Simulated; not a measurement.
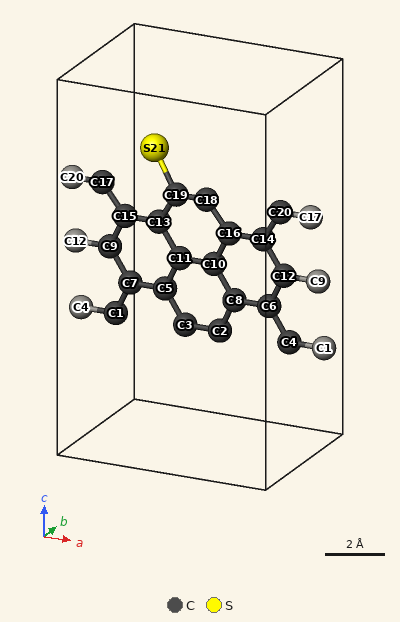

**Figure 1.** The structure as given in the input (ball-and-stick view of the cell of the calculation, with the vacuum cut short, seen slightly off an axis; neighbours outside the cell are drawn fainter; atoms are numbered from 1 in the order of the input). Near neighbours in the crystal (not all of them lie inside the picture): C has 2 C at 1.24 to 1.42 Å; C has 3 C at 1.39 to 1.44 Å; C has 2 C at 1.24 to 1.39 Å and 1 S at 1.77 Å; S has 1 C at 1.77 Å.

# Single-point calculation of C$_{20}$S

System: C$_{20}$S (slab, 21 atoms in the cell).
Method: DFT, PBE, plane waves, PAW, PAW set soft_1, no spin polarisation.

The structure derives from a Materials Project entry. Figures and captions count atoms from 1; the log counts them from 0 in places.

### The input
```yaml
crystal:
  lattice:
    - [8.5436715405, 0.0, 0.0]
    - [-2.1359178851, 8.6110540208, 0.0]
    - [0.0, 0.0, 20.2788010925]
  atoms:
    - { symbol: C, position: [0.0782061927, 0.9794914374, 0.1972503198] }
    - { symbol: C, position: [0.5782061927, 0.9794914374, 0.1972503198] }
    - { symbol: C, position: [0.411539526, 0.9794914374, 0.1972503198] }
    - { symbol: C, position: [0.911539526, 0.9794914374, 0.1972503198] }
    - { symbol: C, position: [0.3230790521, 0.9589828748, 0.2574344476] }
    - { symbol: C, position: [0.823079052, 0.9589828748, 0.2574344476] }
    - { symbol: C, position: [0.1564123854, 0.9589828748, 0.2574344476] }
    - { symbol: C, position: [0.6564123854, 0.9589828748, 0.2574344476] }
    - { symbol: C, position: [0.0669021097, 0.9383827631, 0.317527029] }
    - { symbol: C, position: [0.5669021097, 0.9383827631, 0.317527029] }
    - { symbol: C, position: [0.4022889442, 0.9383825652, 0.317527032] }
    - { symbol: C, position: [0.9022889442, 0.9383825652, 0.317527032] }
    - { symbol: C, position: [0.3111130079, 0.9176685367, 0.3778997893] }
    - { symbol: C, position: [0.8111130079, 0.9176685367, 0.3778997893] }
    - { symbol: C, position: [0.1477209542, 0.9176685463, 0.3778997009] }
    - { symbol: C, position: [0.6477209542, 0.9176685463, 0.3778997009] }
    - { symbol: C, position: [0.0473696108, 0.8987953018, 0.4329048139] }
    - { symbol: C, position: [0.5473696108, 0.8987953018, 0.4329048139] }
    - { symbol: C, position: [0.40202608, 0.8987945823, 0.4329053307] }
    - { symbol: C, position: [0.90202608, 0.8987945823, 0.4329053307] }
    - { symbol: S, position: [0.2973696108, 0.8987953018, 0.5083069376] }
basis:
  precision: f64
kpoints:
  mp_grid: { grid: [4, 3, 1] }
hamiltonian:
  xc: pbe
  pseudopotentials: { kind: paw, paw: { folder: soft_1 } }
scf:
  occupations: { method: gaussian, width: 0.1 }
  eigensolver: { kind: davidson }
  convergence: { dr2_threshold: 1.0e-09 }
output:
  forces: true
  eigenvalues: true
efield:
  axis: 3
  dipole_correction: true
  ramp_width: 0.04
```

Run on 4 threads of Arm Neoverse V2, 24 GiB of memory available, shared host.

Launched with:
```bash
dft run input.yaml --threads 4 --pin off --max-ram 12288MiB --backend cpu --events-out ev --progress --plain --runs-dir out
```

### Log
```
Engine: dft, aarch64-unknown-linux-gnu
Pseudopotentials: kind: paw
Pseudopotential: C, paw, valence charge 4, recommended cutoff 420 eV (normal), [file]
Pseudopotential: S, paw, valence charge 6, recommended cutoff 420 eV (normal), [file]
Functional definition: PBE
  parameter kappa = 0.804
  parameter beta = 0.06672455060314922
  exchange = pbe_x(kappa = kappa, mu = beta*pi^2/3)
  correlation = pbe_c(beta = beta)
Crystal: 21 atoms, lattice volume = 1491.912 Å³
Basis set: ecut = 420 eV, 29123 PW (Γ), exchange–correlation on 120×120×288 points (8 copies of the dense FFT grid, shifted against one another)
Bands: 64, of which v1, the nominal top of the filled ones, is band 43 counted from 1 (42 counted from 0)
Symmetry: 1 space group operations
Space group: P1 (ITA 1), of the structure as read, at distance tolerance 1.1e-4 Å
k-points: 7 of 12 (time reversal used)
Non-local potential: C, projectors of the file, l = 0: 2, l = 1: 2, l = 2: 1
Non-local potential: S, projectors of the file, l = 0: 2, l = 1: 2, l = 2: 1
PAW form: soft (Blöchl's): semilocal exchange-correlation on the pseudo side does not see the compensation charge
PAW one-centre angular grid: C, 110 points (default); XC on 64 Gauss nodes
PAW one-centre angular grid: S, 110 points (default); XC on 64 Gauss nodes
Initial density: superposition of atomic densities (neutral atoms: chi_scale 0, normalization atom)
Initial wavefunctions: pseudopotential atomic-orbital guess
Functional: x = pbe(κ = 0.804, μ = 0.2195149727645171), c = pbe(β = 0.06672455060314922)
iter 1 solved again at ethr=6.92e-2 eV; its pass at ethr=1.00e-1 eV (dr2=5.95e1 eV) is discarded
SCF iter   1: F=—  HF=-5915.280677 eV  |F-HF|=—  |Δ(HF+E_count)|=         —  Δρ=5.04e-2  dr2=5.99e1  ethr=6.92e-2  p=-0.000 e·Å  D=-7.94e-8 V/Å  ΔV_dip=0.00 eV  dr2_dipole=2.15e0  V_vac-E_F(+/−)=8.01/8.01 eV  ⟨swp⟩=3.7  Hψ=2535  notcnv=0
efield: sawtooth ramp at fractional position 0.8328 (placed from the atoms, in the widest stretch of the axis that holds none; the zero of the levels goes with the place), width 0.0400; the density the first Hamiltonian is built on has a dipole p = -0.000 e·Å; the dipole correction subtracts the counter field D = -7.94e-8 V/Å, which shifts the + side's vacuum level by +0.00 eV against the − side's; the planar-averaged density in the ramp window peaks in size at 2.8e-7 e/Å³
preconditioner: auto → LDOS  [insulator: Δε(μ)=0.202 eV  Ē_g=12.598 eV  σ=0.100 eV  W_gap=0.85  n_scr=118 (ndim 8)  ℏωp=8.4 eV  f_vac=0.760  D(μ)=4.80/eV (n_scr^D=8)  ε∞_Penn≈1.4  β→1.0]
SCF iter   2: F=—  HF=-5906.448928 eV  |F-HF|=—  |Δ(HF+E_count)|=    8.83e0  Δρ=3.09e-2  dr2=1.98e1  ethr=6.92e-2  p=0.454 e·Å  D=5.50e-2 V/Å  ΔV_dip=-1.12 eV  dr2_dipole=1.76e-1  V_vac-E_F(+/−)=4.52/5.64 eV  ⟨swp⟩=7.7  Hψ=1432  notcnv=0  defer=21
SCF iter   3: F=—  HF=-5901.748311 eV  |F-HF|=—  |Δ(HF+E_count)|=    4.70e0  Δρ=8.99e-3  dr2=2.85e0  ethr=2.30e-2  p=0.218 e·Å  D=2.65e-2 V/Å  ΔV_dip=-0.54 eV  dr2_dipole=2.54e-1  V_vac-E_F(+/−)=5.89/6.43 eV  ⟨swp⟩=6.4  Hψ=1176  notcnv=0  defer=3
SCF iter   4: F=—  HF=-5901.334120 eV  |F-HF|=—  |Δ(HF+E_count)|=   4.14e-1  Δρ=3.37e-3  dr2=3.87e-1  ethr=3.32e-3  p=0.113 e·Å  D=1.37e-2 V/Å  ΔV_dip=-0.28 eV  dr2_dipole=3.63e-2  V_vac-E_F(+/−)=5.96/6.24 eV  ⟨swp⟩=6.4  Hψ=1080  notcnv=0  defer=9
SCF iter   5: F=—  HF=-5901.313627 eV  |F-HF|=—  |Δ(HF+E_count)|=   2.05e-2  Δρ=1.79e-3  dr2=7.34e-2  ethr=4.50e-4  p=0.007 e·Å  D=8.22e-4 V/Å  ΔV_dip=-0.02 eV  dr2_dipole=4.00e-3  V_vac-E_F(+/−)=6.10/6.11 eV  ⟨swp⟩=8.1  Hψ=1225  notcnv=0  defer=9
SCF iter   6: F=—  HF=-5901.315020 eV  |F-HF|=—  |Δ(HF+E_count)|=   1.39e-3  Δρ=1.08e-3  dr2=3.06e-2  ethr=8.53e-5  p=0.014 e·Å  D=1.72e-3 V/Å  ΔV_dip=-0.03 eV  dr2_dipole=3.09e-6  V_vac-E_F(+/−)=6.07/6.11 eV  ⟨swp⟩=3.9  Hψ=909  notcnv=0  defer=3
SCF iter   7: F=—  HF=-5901.314480 eV  |F-HF|=—  |Δ(HF+E_count)|=   5.41e-4  Δρ=5.32e-4  dr2=6.33e-3  ethr=3.55e-5  p=-0.002 e·Å  D=-2.62e-4 V/Å  ΔV_dip=0.01 eV  dr2_dipole=3.91e-4  V_vac-E_F(+/−)=6.09/6.09 eV  ⟨swp⟩=4.9  Hψ=903  notcnv=0  defer=5
SCF iter   8: F=—  HF=-5901.314593 eV  |F-HF|=—  |Δ(HF+E_count)|=   1.13e-4  Δρ=1.74e-4  dr2=7.43e-4  ethr=7.36e-6  p=-0.004 e·Å  D=-4.39e-4 V/Å  ΔV_dip=0.01 eV  dr2_dipole=7.33e-5  V_vac-E_F(+/−)=6.09/6.08 eV  ⟨swp⟩=4.1  Hψ=851  notcnv=0  defer=11
SCF iter   9: F=—  HF=-5901.314763 eV  |F-HF|=—  |Δ(HF+E_count)|=   1.71e-4  Δρ=5.97e-5  dr2=9.28e-5  ethr=8.64e-7  p=-0.002 e·Å  D=-2.60e-4 V/Å  ΔV_dip=0.01 eV  dr2_dipole=7.01e-6  V_vac-E_F(+/−)=6.09/6.09 eV  ⟨swp⟩=4.4  Hψ=999  notcnv=0  defer=4
SCF iter  10: F=—  HF=-5901.314823 eV  |F-HF|=—  |Δ(HF+E_count)|=   5.99e-5  Δρ=2.50e-5  dr2=1.60e-5  ethr=1.08e-7  p=-0.001 e·Å  D=-1.70e-4 V/Å  ΔV_dip=0.00 eV  dr2_dipole=6.08e-8  V_vac-E_F(+/−)=6.09/6.09 eV  ⟨swp⟩=3.3  Hψ=786  notcnv=0  defer=4
SCF iter  11: F=—  HF=-5901.314831 eV  |F-HF|=—  |Δ(HF+E_count)|=   7.40e-6  Δρ=1.24e-5  dr2=4.08e-6  ethr=1.86e-8  p=-0.001 e·Å  D=-1.68e-4 V/Å  ΔV_dip=0.00 eV  dr2_dipole=1.25e-9  V_vac-E_F(+/−)=6.09/6.09 eV  ⟨swp⟩=3.4  Hψ=831  notcnv=0  defer=3
SCF iter  12: F=—  HF=-5901.314832 eV  |F-HF|=—  |Δ(HF+E_count)|=   1.33e-6  Δρ=5.27e-6  dr2=8.49e-7  ethr=4.74e-9  p=-0.001 e·Å  D=-1.64e-4 V/Å  ΔV_dip=0.00 eV  dr2_dipole=2.73e-8  V_vac-E_F(+/−)=6.09/6.09 eV  ⟨swp⟩=3.3  Hψ=821  notcnv=0  defer=2
SCF iter  13: F=—  HF=-5901.314833 eV  |F-HF|=—  |Δ(HF+E_count)|=   7.01e-7  Δρ=2.25e-6  dr2=1.83e-7  ethr=9.87e-10  p=-0.001 e·Å  D=-1.63e-4 V/Å  ΔV_dip=0.00 eV  dr2_dipole=8.77e-9  V_vac-E_F(+/−)=6.09/6.09 eV  ⟨swp⟩=3.3  Hψ=780  notcnv=0  defer=2
SCF iter  14: F=—  HF=-5901.314833 eV  |F-HF|=—  |Δ(HF+E_count)|=   2.34e-7  Δρ=1.11e-6  dr2=3.36e-8  ethr=2.13e-10  p=-0.001 e·Å  D=-1.64e-4 V/Å  ΔV_dip=0.00 eV  dr2_dipole=8.08e-10  V_vac-E_F(+/−)=6.09/6.09 eV  ⟨swp⟩=3.3  Hψ=785  notcnv=0  defer=2
SCF iter  15: F=—  HF=-5901.314833 eV  |F-HF|=—  |Δ(HF+E_count)|=   4.87e-8  Δρ=3.78e-7  dr2=3.56e-9  ethr=3.91e-11  p=-0.001 e·Å  D=-1.64e-4 V/Å  ΔV_dip=0.00 eV  dr2_dipole=1.06e-10  V_vac-E_F(+/−)=6.09/6.09 eV  ⟨swp⟩=3.1  Hψ=824  notcnv=0  defer=1
iter 16 solved again at ethr=1.00e-12 eV; its pass at ethr=4.14e-12 eV (dr2=3.39e-10 eV) is discarded
SCF iter  16: F=-5901.314833 eV  HF=-5901.314833 eV  |F-HF|=5.50e-9  |Δ(HF+E_count)|=   2.82e-8  Δρ=1.33e-7  dr2=3.43e-10  ethr=1.00e-12  p=-0.001 e·Å  D=-1.64e-4 V/Å  ΔV_dip=0.00 eV  dr2_dipole=8.11e-12  V_vac-E_F(+/−)=6.09/6.09 eV  ⟨swp⟩=2.0  Hψ=1673  notcnv=0
SCF 1 converged in 16 iterations: F = -5901.314833 eV  dr2 = 3.43e-10
  Residual-converged pass: ⟨swp⟩=3.0  Hψ=958  notcnv=0  max |occ|·‖R‖ = 6.4e-7 eV (tolerance 6.7e-7 eV)  dr2=3.48e-10  dr2_onsite=5.31e-12  max |Δocc| = 1.1e-8
  greatest PAW one-centre occupation: 0.871 electrons in one spin orbital (limit 2), on the S atom at site 20 (counted from 0), in its partial waves of l = 0
```

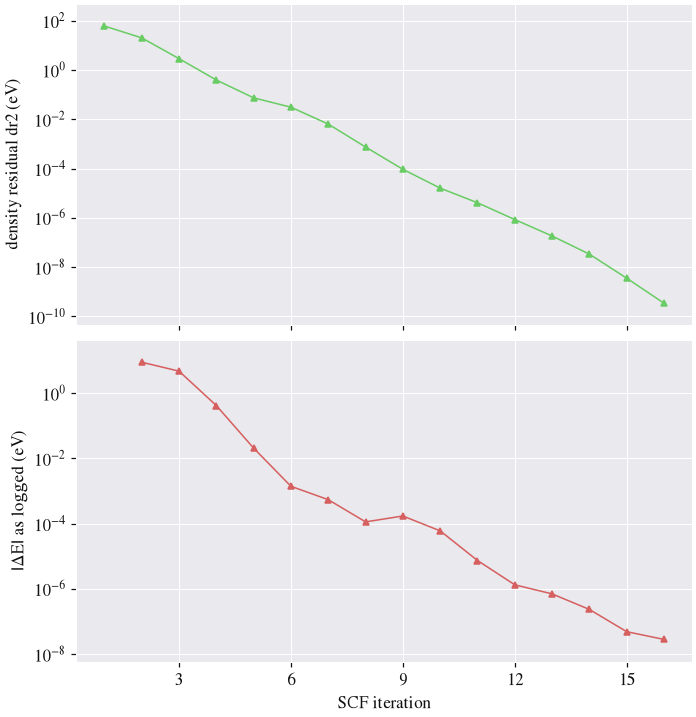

**Figure 2.** Convergence of the self-consistent field: density residual dr2 and size of the energy change against the SCF iteration. The residual falls at every step.

```
SCF converged after 16 iterations
Free energy (F): -5901.314833 eV
Harris-Foulkes:  -5901.314833 eV  (|F-HF|=5.50e-9)
Internal energy: -5901.257822 eV  (E = F + TS)
E sigma→0 (E₀):  -5901.286328 eV
Entropy (-TS):   -0.057011 eV (-2.715 meV/atom)
Fermi energy:    -4.392114 eV
Dipole field:    D = -0.000163 V/Å  (p = -0.001345 e·Å, saw-weighted, corrected)
Work function:   Φ+ = 6.0905 eV   Φ− = 6.0872 eV
Levels:          The Fermi level and band energies are counted from a zero that moves with the ramp; work functions are not
--- Per-component energies (eV) ---
  E_band       = -1038.789129
  E_kinetic    = 1840.080610
  E_local      = -24360.165823  (includes V_loc(G=0)·N_el)
  E_nonlocal   = 508.815875
  E_hartree    = 11176.102422
  E_xc         = -1010.430355
  E_vxc        = -1215.219221  (∫ρ·V_xc dr)
  E_paw        = -2608.794877  (= ΣΔE_a)
  E_vpaw       = -164.498716  (= ΣTr[D̂ρ^β])
  E_aug_tail   = 0.000337  (compensation charges beyond the density's cutoff)
  E_efield     = 0.000000  (sawtooth field / dipole correction)
  E_vefield    = -0.006484  (∫n·V_field dr)
  E_ewald      = 8553.133989
  E_smearing   = -0.057011  (= −TS)
  E_closure    = 0.000000  (closes the sum)
  Σ components = -5901.314833   (vs F -5901.314833, Δ=0.00e0)
--- Forces (eV/Å), atoms counted from 1 ---
  atom   1  C     -7.20169643    -0.18459116     1.20411193
  atom   2  C     -7.08296601    -0.14801885     1.17956460
  atom   3  C      6.99052204    -0.19449492     1.15072845
  atom   4  C      7.22759202    -0.15972884     1.30767901
  atom   5  C     -0.38016836     0.20510334    -1.25294615
  atom   6  C     -0.37677556     0.16425427    -1.23154739
  atom   7  C      0.42480780     0.15080244    -1.14383137
  atom   8  C      0.37563136     0.09863271    -1.00010008
  atom   9  C      0.11924185     0.01294543    -0.13066346
  atom  10  C     -0.08098111     0.13609596    -0.43001906
  atom  11  C     -0.45495338    -0.05890251     0.08564511
  atom  12  C      0.02489998     0.06153697    -0.12354036
  atom  13  C      0.34816518     0.16323070    -3.04612051
  atom  14  C      0.30772745    -0.03802156    -0.19016130
  atom  15  C      0.34458650     0.05552913    -0.54321288
  atom  16  C     -0.45197319     0.04592982     0.15071963
  atom  17  C      2.89982887    -0.00099957     0.65294677
  atom  18  C      6.87701307    -0.12300841    -0.14318349
  atom  19  C     -7.53835603     0.05623191     2.62360509
  atom  20  C     -2.18096335    -0.03916115     0.85627344
  atom  21  S     -0.19118456    -0.20337255     0.02405479
  max |Σ_I F_I| component: 6.86e-6 eV/Å
--- Band table (eV; the first three rows and the last of 7) ---
  k-point 0: bands = ["-22.8186", "-21.6116", "-21.2442", "-21.0756", "-20.0014", "-19.4674", "-18.6526", "-17.7813", "-17.5352", "-16.9291", "-16.7278", "-16.0887", "-15.7854", "-15.1864", "-14.2073", "-12.9798", "-12.8542", "-12.7173", "-12.0868", "-11.8366", "-11.2617", "-10.7715", "-10.6371", "-10.3102", "-10.2684", "-9.7221", "-9.4564", "-9.2640", "-9.0696", "-9.0056", "-8.9280", "-8.2250", "-7.7006", "-7.3443", "-6.6109", "-6.5099", "-5.9608", "-5.6618", "-5.3380", "-5.2991", "-4.9912", "-4.8320", "-4.3658", "-4.1743", "-3.6659", "-3.2237", "-3.0852", "-2.3704", "-1.9466", "-1.1388", "-0.0908", "0.0324", "0.2175", "1.0512", "1.1317", "1.2867", "1.5389", "2.2295", "2.3289", "2.3372", "2.3485", "2.4102", "2.4875", "2.7685"]
  k-point 1: bands = ["-22.8186", "-21.6116", "-21.2442", "-21.0756", "-20.0014", "-19.4674", "-18.6526", "-17.7813", "-17.5353", "-16.9291", "-16.7278", "-16.0887", "-15.7854", "-15.1864", "-14.2073", "-12.9798", "-12.8542", "-12.7173", "-12.0868", "-11.8366", "-11.2617", "-10.7717", "-10.6371", "-10.3102", "-10.2684", "-9.7221", "-9.4564", "-9.2641", "-9.0696", "-9.0056", "-8.9280", "-8.2250", "-7.7006", "-7.3443", "-6.6109", "-6.5101", "-5.9608", "-5.6617", "-5.3380", "-5.2991", "-4.9910", "-4.8325", "-4.3658", "-4.1742", "-3.6661", "-3.2238", "-3.0852", "-2.3705", "-1.9467", "-1.1394", "-0.0927", "0.0323", "0.5316", "1.0536", "1.3165", "1.3782", "1.4754", "1.7086", "2.0780", "2.2375", "2.3324", "2.4360", "2.5137", "2.5926"]
  k-point 2: bands = ["-22.7321", "-22.0308", "-21.1029", "-20.6387", "-20.2516", "-19.0832", "-18.6755", "-18.3392", "-17.8281", "-17.0717", "-16.5621", "-15.8144", "-15.2010", "-15.0005", "-14.2729", "-13.7099", "-12.8412", "-12.5165", "-12.1458", "-11.9178", "-11.0195", "-10.8724", "-10.7916", "-10.6638", "-9.9639", "-9.8079", "-9.5003", "-9.2710", "-9.0977", "-8.9990", "-8.3124", "-8.1781", "-7.9956", "-6.8811", "-6.6233", "-6.4012", "-5.9835", "-5.8759", "-5.6650", "-5.4708", "-4.9116", "-4.8736", "-4.4375", "-4.3121", "-4.0944", "-3.2330", "-2.3996", "-1.9445", "-1.6773", "-1.0583", "-0.4563", "-0.2154", "0.3530", "1.1500", "1.1974", "1.3135", "1.4743", "1.6323", "1.7195", "2.2798", "2.3999", "2.4252", "2.5054", "2.6935"]
  k-point 6: bands = ["-22.5272", "-22.3983", "-20.9819", "-20.6583", "-19.6277", "-19.5837", "-18.7471", "-18.1786", "-17.9209", "-17.6925", "-16.4978", "-15.0843", "-14.9148", "-14.5107", "-14.2356", "-14.1030", "-14.0249", "-11.9808", "-11.8700", "-11.7825", "-11.5236", "-11.0774", "-10.9722", "-10.3903", "-10.2849", "-9.5662", "-9.4457", "-9.2645", "-9.0176", "-8.8268", "-8.5571", "-8.1778", "-7.1082", "-6.9952", "-6.6940", "-6.5731", "-6.1838", "-5.6552", "-5.5811", "-5.5805", "-5.5093", "-4.7398", "-4.6883", "-4.4855", "-3.7393", "-3.5372", "-1.9407", "-1.4867", "-1.4427", "-0.6984", "-0.6277", "-0.2204", "-0.1579", "0.8356", "1.2523", "1.3339", "1.5265", "1.7554", "2.0276", "2.0634", "2.2479", "2.3128", "2.3932", "2.5032"]
```

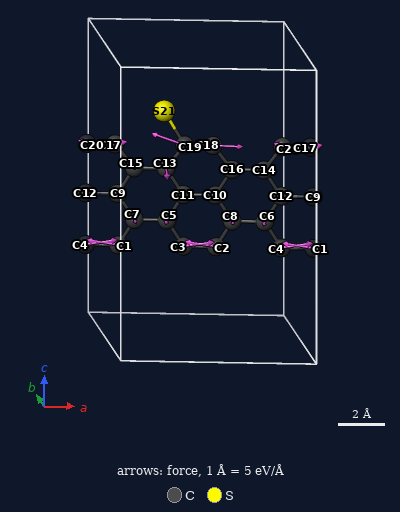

**Figure 3.** Forces on the atoms as pink arrows (ball-and-stick view of the cell of the calculation, with the vacuum cut short, seen slightly off an axis; neighbours outside the cell are drawn fainter; atoms are numbered from 1 in the order of the input); the smallest are left out. The largest act on C19 (7.98 eV/Å); C4 (7.35 eV/Å); C1 (7.30 eV/Å); C2 (7.18 eV/Å), among others. The geometry is not a stationary point of this energy.

### Key numbers

- outcome: converged
- electrons treated: 86
- free energy: −5901.3148 eV
- Fermi energy: −4.392 eV
- gap on the k-point mesh: none (metallic)
- largest force (length of the vector): 7.982 eV/Å
- wall time: 39 s (CPU time 2.5 min)
- peak memory: 2.2 GiB

### Notes

Settings chosen away from the usual ones: scf.eigensolver.kind set to davidson; basis.precision set to f64; scf.convergence.dr2_threshold set to 1e-09; basis.ecutwfc removed.
